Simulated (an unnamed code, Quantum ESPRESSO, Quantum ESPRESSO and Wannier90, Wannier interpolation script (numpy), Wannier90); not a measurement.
# HgSe: intrinsic spin Hall effect

Wanted: a Wannier model of HgSe with spin–orbit coupling and its spin Hall conductivity.

Main program and level: Quantum ESPRESSO and Wannier90; PBE, plane waves, spinors with spin–orbit coupling; Wannier interpolation.

**1. Set-up**

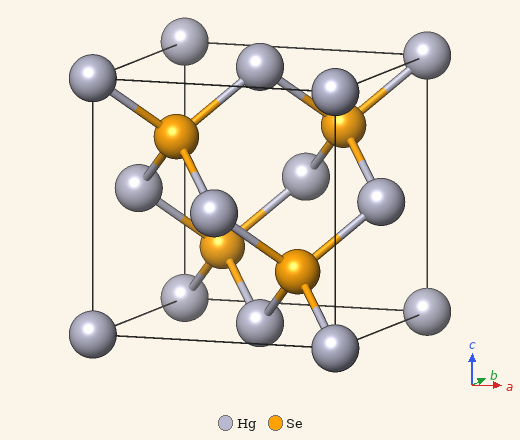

Start, viewed slightly off an axis; mercury light grey, selenium orange. This picture shows the conventional cell, with its axes. Bonds to atoms that aren't drawn are left out. Some periodic images of atoms are drawn too.

Coordinates:

```cif
data_structure
_symmetry_space_group_name_H-M 'F-43m'
_symmetry_Int_Tables_number 216
_cell_length_a 6.0780
_cell_length_b 6.0780
_cell_length_c 6.0780
_cell_angle_alpha 90.000
_cell_angle_beta 90.000
_cell_angle_gamma 90.000
_cell_volume 224.53
loop_
_atom_site_label
_atom_site_type_symbol
_atom_site_symmetry_multiplicity
_atom_site_Wyckoff_symbol
_atom_site_fract_x
_atom_site_fract_y
_atom_site_fract_z
_atom_site_occupancy
Hg1 Hg 4 a 0.00000 0.00000 0.00000 1
Se1 Se 4 d 0.25000 0.25000 0.75000 1
```

The cell is taken from the Crystallography Open Database. 

**2. The state with spin–orbit coupling**

A spin Hall current needs spin–orbit coupling here, so the states are spinors from the start. The run fixes the density and the energy scale for the windows of the Wannier step.

Contents of scf.in:

```
&control
  calculation = 'scf', prefix = 'w', outdir = './tmp', pseudo_dir = './pseudo'
/
&system
  ibrav = 0, nat = 2, ntyp = 2
  ecutwfc = 88
  occupations = 'smearing', smearing = 'gauss', degauss = 0.009996
  nbnd = 41
  noncolin = .true., lspinorb = .true.
/
&electrons
  conv_thr = 1e-09, mixing_beta = 0.4, mixing_mode = 'plain', electron_maxstep = 100
/
CELL_PARAMETERS angstrom
 0.00000000 3.03900000 3.03900000
 3.03900000 0.00000000 3.03900000
 3.03900000 3.03900000 0.00000000
ATOMIC_SPECIES
 Hg 1.0 Hg.upf
 Se 1.0 Se.upf
ATOMIC_POSITIONS crystal
 Hg 0.00000000 0.00000000 0.00000000
 Se 0.25000000 0.25000000 0.25000000
K_POINTS automatic
 6 6 6 0 0 0
```

Run with:

```
> OMP_NUM_THREADS=1 mpirun -n 2 pw.x -nk 2 -in scf.in > scf.out
```

What it wrote:

```text
[excerpt: banner, timings and solver notes left out]
Program PWSCF v.7.5 starts
     bravais-lattice index     =            0
     lattice parameter (alat)  =       8.1217  a.u.
     unit-cell volume          =     378.8076 (a.u.)^3
     number of atoms/cell      =            2
     number of atomic types    =            2
     number of electrons       =        36.00
     number of Kohn-Sham states=           41
     kinetic-energy cutoff     =      88.0000  Ry
     charge density cutoff     =     352.0000  Ry
     scf convergence threshold =      1.0E-09
     mixing beta               =       0.4000
     number of iterations used =            8  plain     mixing
     Exchange-correlation= PBE
                           (   1   4   3   4   0   0   0)
     Non magnetic calculation with spin-orbit
     celldm(1)=   8.121656  celldm(2)=   0.000000  celldm(3)=   0.000000
     celldm(4)=   0.000000  celldm(5)=   0.000000  celldm(6)=   0.000000
     crystal axes: (cart. coord. in units of alat)
               a(1) = (   0.000000   0.707107   0.707107 )
               a(2) = (   0.707107   0.000000   0.707107 )
               a(3) = (   0.707107   0.707107   0.000000 )
     reciprocal axes: (cart. coord. in units 2 pi/alat)
               b(1) = ( -0.707107  0.707107  0.707107 )
               b(2) = (  0.707107 -0.707107  0.707107 )
               b(3) = (  0.707107  0.707107 -0.707107 )
     PseudoPot. # 1 for Hg read from file:
     ./pseudo/Hg.upf
     Pseudo is Norm-conserving + core correction, Zval = 20.0
     Generated using ONCVPSP code by D. R. Hamann
     PseudoPot. # 2 for Se read from file:
     ./pseudo/Se.upf
     Pseudo is Norm-conserving + core correction, Zval = 16.0
     Generated using ONCVPSP code by D. R. Hamann
     atomic species   valence    mass     pseudopotential
     Hg               20.00     1.00000     Hg( 1.00)
     Se               16.00     1.00000     Se( 1.00)
     24 Sym. Ops. (no inversion) found
   Cartesian axes
     site n.     atom                  positions (alat units)
         1        Hg     tau(   1) = (   0.0000000   0.0000000   0.0000000  )
         2        Se     tau(   2) = (   0.3535534   0.3535534   0.3535534  )
     number of k points=    16  Gaussian smearing, width (Ry)=  0.0100
                       cart. coord. in units 2pi/alat
        k(    1) = (   0.0000000   0.0000000   0.0000000), wk =   0.0046296
        k(    2) = (   0.1178511   0.1178511  -0.1178511), wk =   0.0370370
[... cut ...]
    17.5917
          k =-0.2357-0.4714 0.7071 (  5287 PWs)   bands (ev):
  -105.2032-105.2032 -67.1955 -67.1955 -48.9327 -48.9326 -48.9324 -48.9324
   -38.9662 -38.9662 -38.9661 -38.9660 -38.0737 -38.0736 -38.0714 -38.0714
   -38.0714 -38.0713  -3.8393  -3.8266   1.3360   1.4179   1.4982   1.7641
     2.7854   2.8251   3.0464   3.2764   3.3485   3.4657   4.6987   4.8206
     6.6890   6.8180   7.5120   7.7060  12.0172  12.0986  13.5312  13.7635
    15.0313
          k =-0.1179-0.3536 0.5893 (  5272 PWs)   bands (ev):
  -105.2032-105.2032 -67.1955 -67.1955 -48.9327 -48.9327 -48.9325 -48.9325
   -38.9662 -38.9662 -38.9661 -38.9661 -38.0737 -38.0736 -38.0714 -38.0714
   -38.0714 -38.0713  -3.7596  -3.7422   1.4002   1.4047   1.5798   1.9223
     2.8324   2.9187   3.2368   3.3781   3.5583   3.6417   3.9073   4.1999
     6.3308   6.5163   7.1829   7.3792  12.2610  12.3552  14.2120  14.3669
    14.9235
          k =-0.7071 0.2357 0.0000 (  5274 PWs)   bands (ev):
  -105.2032-105.2032 -67.1955 -67.1955 -48.9327 -48.9327 -48.9325 -48.9325
   -38.9662 -38.9662 -38.9661 -38.9661 -38.0737 -38.0736 -38.0714 -38.0714
   -38.0714 -38.0714  -3.7186  -3.7022   1.3936   1.5087   1.5434   1.9370
     2.8020   3.0081   3.1037   3.4092   3.6010   3.8450   3.9852   4.0707
     6.3409   6.5935   6.6989   6.8157  12.4665  12.6160  13.2374  13.4128
    16.0540
     the Fermi energy is     9.2417 ev
!    total energy              =    -576.17987911 Ry
     estimated scf accuracy    <          1.6E-10 Ry
     smearing contrib. (-TS)   =      -0.00006262 Ry
     internal energy E=F+TS    =    -576.17981649 Ry
     The total energy is F=E-TS. E is the sum of the following terms:
     one-electron contribution =    -342.42517360 Ry
     hartree contribution      =     176.58222327 Ry
     xc contribution           =    -103.79119953 Ry
     ewald contribution        =    -306.54566663 Ry
     convergence has been achieved in  10 iterations
     XML data file, charge density, pseudopotentials, collected wavefunctions
     Called by init_run:
     Called by electrons:
     Called by c_bands:
     Called by *egterg:
     Called by h_psi:
                                        0.00s GPU  (     379 calls)
     General routines
     Parallel routines
=------------------------------------------------------------------------------=
   JOB DONE.
=------------------------------------------------------------------------------=
=------------------------------------------------------------------------------=
   JOB DONE.
=------------------------------------------------------------------------------=
```

It took 70 s on 2 MPI ranks of Arm Neoverse V2, shared host.

This step gave:

- Fermi energy: 9.242 eV

The run, held to time reversal, converged; its Fermi energy lies at 9.24 eV on this program's zero.

**3. Reference path**

A path that lies mostly off the mesh serves as the test of the interpolation.

Contents of bands.in:

```
&control
  calculation = 'bands', prefix = 'w', outdir = './tmp', pseudo_dir = './pseudo', verbosity = 'low'
/
&system
  ibrav = 0, nat = 2, ntyp = 2
  ecutwfc = 88
  occupations = 'smearing', smearing = 'gauss', degauss = 0.009996
  nbnd = 41
  noncolin = .true., lspinorb = .true.
/
&electrons
  conv_thr = 1e-09, mixing_beta = 0.4, mixing_mode = 'plain', electron_maxstep = 100, diago_full_acc = .true.
/
CELL_PARAMETERS angstrom
 0.00000000 3.03900000 3.03900000
 3.03900000 0.00000000 3.03900000
 3.03900000 3.03900000 0.00000000
ATOMIC_SPECIES
 Hg 1.0 Hg.upf
 Se 1.0 Se.upf
ATOMIC_POSITIONS crystal
 Hg 0.00000000 0.00000000 0.00000000
 Se 0.25000000 0.25000000 0.25000000
K_POINTS crystal_b
6
 0.00000000 0.00000000 0.00000000 10
 -0.50000000 -0.50000000 0.00000000 10
 -0.37500000 -0.37500000 0.25000000 10
 -0.37500000 -0.00000000 0.37500000 10
 0.00000000 0.00000000 0.00000000 10
 0.00000000 0.00000000 0.50000000 10
```

Run with:

```
> OMP_NUM_THREADS=1 mpirun -n 2 pw.x -nk 2 -in bands.in > bands.out
```

What it wrote:

```text
[excerpt: banner, timings and solver notes left out]
[banner, memory and clock lines left out]
     bravais-lattice index     =            0
     lattice parameter (alat)  =       8.1217  a.u.
     unit-cell volume          =     378.8076 (a.u.)^3
     number of atoms/cell      =            2
     number of atomic types    =            2
     number of electrons       =        36.00
     number of Kohn-Sham states=           41
     kinetic-energy cutoff     =      88.0000  Ry
     charge density cutoff     =     352.0000  Ry
     Exchange-correlation= PBE
[...]
15.6481
          k = 0.3536 0.3536-0.3536 (  5252 PWs)   bands (ev):
  -105.2030-105.2030 -67.1953 -67.1953 -48.9325 -48.9325 -48.9321 -48.9321
   -38.9664 -38.9664 -38.9662 -38.9662 -38.0739 -38.0739 -38.0716 -38.0716
   -38.0715 -38.0715  -3.8688  -3.8688   1.2867   1.2867   1.7681   1.7681
     2.7610   2.7610   3.3703   3.3703   3.5811   3.5811   3.7059   3.7059
     8.0627   8.0627   8.2579   8.2579  10.2500  10.2500  15.0074  15.0074
    15.6419
     XML data file, pseudopotentials, collected wavefunctions
                                        0.00s GPU  (    1440 calls)
                                        0.00s GPU  (    1440 calls)
```

Wall time 2.5 min (2 MPI ranks); 5 min of CPU time.

**4. States on the Wannier mesh**

This interface needs every point of a uniform mesh, without symmetry, and many empty states for the outer window.

Contents of nscf.in:

```
&control
  calculation = 'nscf', prefix = 'w', outdir = './tmp', pseudo_dir = './pseudo', verbosity = 'low'
/
&system
  ibrav = 0, nat = 2, ntyp = 2
  ecutwfc = 88
  occupations = 'smearing', smearing = 'gauss', degauss = 0.009996
  nbnd = 50
  noncolin = .true., lspinorb = .true.
  nosym = .true., noinv = .true.
/
&electrons
  conv_thr = 1e-09, mixing_beta = 0.4, mixing_mode = 'plain', electron_maxstep = 100, diago_full_acc = .true.
/
CELL_PARAMETERS angstrom
 0.00000000 3.03900000 3.03900000
 3.03900000 0.00000000 3.03900000
 3.03900000 3.03900000 0.00000000
ATOMIC_SPECIES
 Hg 1.0 Hg.upf
 Se 1.0 Se.upf
ATOMIC_POSITIONS crystal
 Hg 0.00000000 0.00000000 0.00000000
 Se 0.25000000 0.25000000 0.25000000
K_POINTS crystal
64
 0.0000000000 0.0000000000 0.0000000000 0.01562500
 0.0000000000 0.0000000000 0.2500000000 0.01562500
 0.0000000000 0.0000000000 0.5000000000 0.01562500
 ... (the rest of the uniform mesh)
```

Run with:

```
> OMP_NUM_THREADS=1 mpirun -n 2 pw.x -nk 2 -in nscf.in > nscf.out
```

What it wrote:

```text
[excerpt: banner, timings and solver notes left out]
[banner, memory and clock lines left out]
     bravais-lattice index     =            0
     lattice parameter (alat)  =       8.1217  a.u.
     unit-cell volume          =     378.8076 (a.u.)^3
     number of atoms/cell      =            2
     number of atomic types    =            2
     number of electrons       =        36.00
     number of Kohn-Sham states=           50
     kinetic-energy cutoff     =      88.0000  Ry
     charge density cutoff     =     352.0000  Ry
[...]
-38.0715 -38.0715  -4.1124  -4.1124   1.2291   1.3041   1.4077   1.4077
     2.6267   2.6267   3.0957   3.0957   3.1743   3.3245   5.9469   5.9469
     8.5346   8.5346   8.6543   8.7903  10.1998  10.1998  14.2559  14.2559
    14.9728  14.9728  15.5866  15.6005  18.7264  18.7264  19.2368  19.3036
    19.3036  19.4303
     the Fermi energy is     9.2351 ev
     (compare with:     9.2417 eV, computed in scf)
     XML data file, pseudopotentials, collected wavefunctions
                                        0.00s GPU  (    1189 calls)
                                        0.00s GPU  (    1189 calls)
```

Run time: 3.4 min. Hardware: 2 MPI ranks; 6.9 min of CPU time.

**5. Overlaps, projections and spin matrices**

Overlaps between neighbouring points give spreads and the position operator; the spin matrices serve the spin current.

Contents of pw2wan.in:

```
&inputpp
  outdir = './tmp', prefix = 'w', seedname = 'w'
  write_mmn = .true., write_amn = .true., write_spn = .true., spn_formatted = .true.
/
```

Run with:

```
> OMP_NUM_THREADS=1 mpirun -n 2 pw2wannier90.x -in pw2wan.in > pw2wannier90.out
```

What it wrote:

```text
[excerpt: banner, timings and solver notes left out]
[banner, memory and clock lines left out]
     Reading nscf_save data
     ./tmp/w.save/
     IMPORTANT: XC functional enforced from input :
     Exchange-correlation= PBE
                           (   1   4   3   4   0   0   0)
     Any further DFT definition will be discarded
     Please, verify this is what you really want
     Reading collected, re-writing distributed wavefunctions
      Spin CASE ( non-collinear )
  Wannier mode is: standalone
  -----------------
  *** Reading nnkp
  -----------------
[...]
0.000000    0.000000    0.000000  2  1  1    1.000000
[... cut ...]
  *** Compute  A projections
  Number of local k points =       64
  AMN calculated
  ---------------
  *** Compute  M
  ---------------
  Number of local k points =       64
  MMN calculated
  ------------------
  *** Compute  Spin
  ------------------
  Number of local k points =       64
  SPIN calculated
  *** Orbital terms are not computed
  *** SHC terms are not computed
  ----------------
  *** Write bands
  ----------------
  *** Plot info is not printed
  *** Parity info is not printed
  ------------
  *** Stop pp
  ------------
     Internal routines:
     Internal routines:
```

Wall time 49 s (2 MPI ranks); 97 s of CPU time.

**6. Wannier90**

The subspace is chosen for smoothness across the zone with the frozen states kept; with no localisation steps the functions are the projections of the trial orbitals on that subspace.

Contents of w.win:

```
num_wann = 20
num_bands = 32
exclude_bands = 1-18
dis_win_max = 19.38
dis_froz_max = 9.13
dis_num_iter = 100
dis_conv_tol = 1e-7
dis_mix_ratio = 0.8
num_iter = 0
conv_tol = 1e-6
conv_window = 4
num_print_cycles = 50
guiding_centres = true
spinors = true
spn_formatted = true
write_u_matrices = true
begin projections
f=0.000000,0.000000,0.000000:s;d
f=0.250000,0.250000,0.250000:s;p
end projections
begin unit_cell_cart
ang
 0.00000000 3.03900000 3.03900000
 3.03900000 0.00000000 3.03900000
 3.03900000 3.03900000 0.00000000
end unit_cell_cart
begin atoms_frac
Hg 0.00000000 0.00000000 0.00000000
Se 0.25000000 0.25000000 0.25000000
end atoms_frac
mp_grid = 4 4 4
begin kpoints
 0.0000000000 0.0000000000 0.0000000000
 0.0000000000 0.0000000000 0.2500000000
 0.0000000000 0.0000000000 0.5000000000
 ... (the rest of the uniform mesh)
end kpoints
```

Run with:

```
> OMP_NUM_THREADS=1 mpirun -n 2 wannier90.x w > wannier90.out
```

What it wrote:

```text
[excerpt: banners, tables of k-points and intermediate centres left out]
                                    SYSTEM
                                    ------
                              Lattice Vectors (Ang)
                    a_1     0.000000   3.039000   3.039000
                    a_2     3.039000   0.000000   3.039000
                    a_3     3.039000   3.039000   0.000000
                   Unit Cell Volume:      56.13350  (Ang^3)
                        Reciprocal-Space Vectors (Ang^-1)
                    b_1    -1.033759   1.033759   1.033759
                    b_2     1.033759  -1.033759   1.033759
                    b_3     1.033759   1.033759  -1.033759
 *----------------------------------------------------------------------------*
 |   Site       Fractional Coordinate          Cartesian Coordinate (Ang)     |
 +----------------------------------------------------------------------------+
 | hg   1   0.00000   0.00000   0.00000   |    0.00000   0.00000   0.00000    |
 | se   1   0.25000   0.25000   0.25000   |    1.51950   1.51950   1.51950    |
 *----------------------------------------------------------------------------*
                                ------------
                                K-POINT GRID
                                ------------
             Grid size =  4 x  4 x  4      Total points =   64
 *---------------------------------- MAIN ------------------------------------*
 |  Number of Wannier Functions               :                20             |
 |  Number of Objective Wannier Functions     :                20             |
 |  Number of input Bloch states              :                32             |
[... cut ...]
[... further iterations ...]
             <<<      Delta < 1.000E-07  over  3 iterations     >>>
             <<< Disentanglement convergence criteria satisfied >>>
        Final Omega_I    21.01164173 (Ang^2)
 +----------------------------------------------------------------------------+
 Writing checkpoint file w.chk... done
 *------------------------------- WANNIERISE ---------------------------------*
[... further iterations ...]
 | Iter  Delta Spread     RMS Gradient      Spread (Ang^2)            |<-- CONV
 +--------------------------------------------------------------------+<-- CONV
 Initial State
      0     0.272E+02     0.0000000000       27.1793233565             <-- CONV
 Final State
  WF centre and spread    1  ( -0.000000, -0.000000,  0.000000 )     2.03143408
  WF centre and spread    2  (  0.000000,  0.000000,  0.000000 )     2.03143408
  WF centre and spread    3  (  0.000000,  0.000000,  0.000000 )     0.75662592
  WF centre and spread    4  (  0.000000, -0.000000,  0.000000 )     0.75662592
  WF centre and spread    5  (  0.000000,  0.000000, -0.000000 )     0.76602727
  WF centre and spread    6  (  0.000000,  0.000000,  0.000000 )     0.76602727
  WF centre and spread    7  (  0.000000,  0.000000,  0.000000 )     0.76602727
  WF centre and spread    8  ( -0.000000, -0.000000,  0.000000 )     0.76602727
  WF centre and spread    9  ( -0.000000, -0.000000, -0.000000 )     0.75662597
  WF centre and spread   10  (  0.000000, -0.000000, -0.000000 )     0.75662597
  WF centre and spread   11  (  0.000000, -0.000000,  0.000000 )     0.76602520
  WF centre and spread   12  (  0.000000, -0.000000, -0.000000 )     0.76602520
  WF centre and spread   13  (  1.519500,  1.519500,  1.519500 )     1.18718375
  WF centre and spread   14  (  1.519500,  1.519500,  1.519500 )     1.18718375
  WF centre and spread   15  (  1.519500,  1.519500,  1.519500 )     2.18654996
  WF centre and spread   16  (  1.519500,  1.519500,  1.519500 )     2.18654996
  WF centre and spread   17  (  1.519500,  1.519500,  1.519500 )     2.18658113
  WF centre and spread   18  (  1.519500,  1.519500,  1.519500 )     2.18658113
  WF centre and spread   19  (  1.519500,  1.519500,  1.519500 )     2.18658113
  WF centre and spread   20  (  1.519500,  1.519500,  1.519500 )     2.18658113
  Sum of centres and spreads ( 12.156000, 12.156000, 12.156000 )    27.17932336
         Spreads (Ang^2)       Omega I      =    21.011641730
        ================       Omega D      =     0.110390323
                               Omega OD     =     6.057291304
    Final Spread (Ang^2)       Omega Total  =    27.179323356
 Writing checkpoint file w.chk... done
 *---------------------------------------------------------------------------*
 |                               PLOTTING                                    |
 *---------------------------------------------------------------------------*
 All done: wannier90 exiting
```

Read from the output:

| Property | Result |
| --- | --- |
| gauge-invariant spread | 21.01 Å² |
| diagonal spread | 0.1104 Å² |
| off-diagonal spread | 6.057 Å² |
| total spread | 27.18 Å² |

(Continued in part 2 of 2.)

[Logs and program files are shortened in this print: banners, set-up blocks, solver, clock and traceback lines can be left out without a mark of their own.]

[Logs are printed without paths, hosts, clocks, repeated set-up lines and the standing remarks that a program may print on its own settings, such as how far it seeks lower states.]

[Hosts, paths, dates, database ids (printed as entryN), source tags and the programs' standing remarks are cut or masked in the printed files.]

[Where a cell is said to come from a database of computed structures, the database is the Materials Project.]

[Lattice constants of own cells that a recipe calls measured were typed without a cited source.]
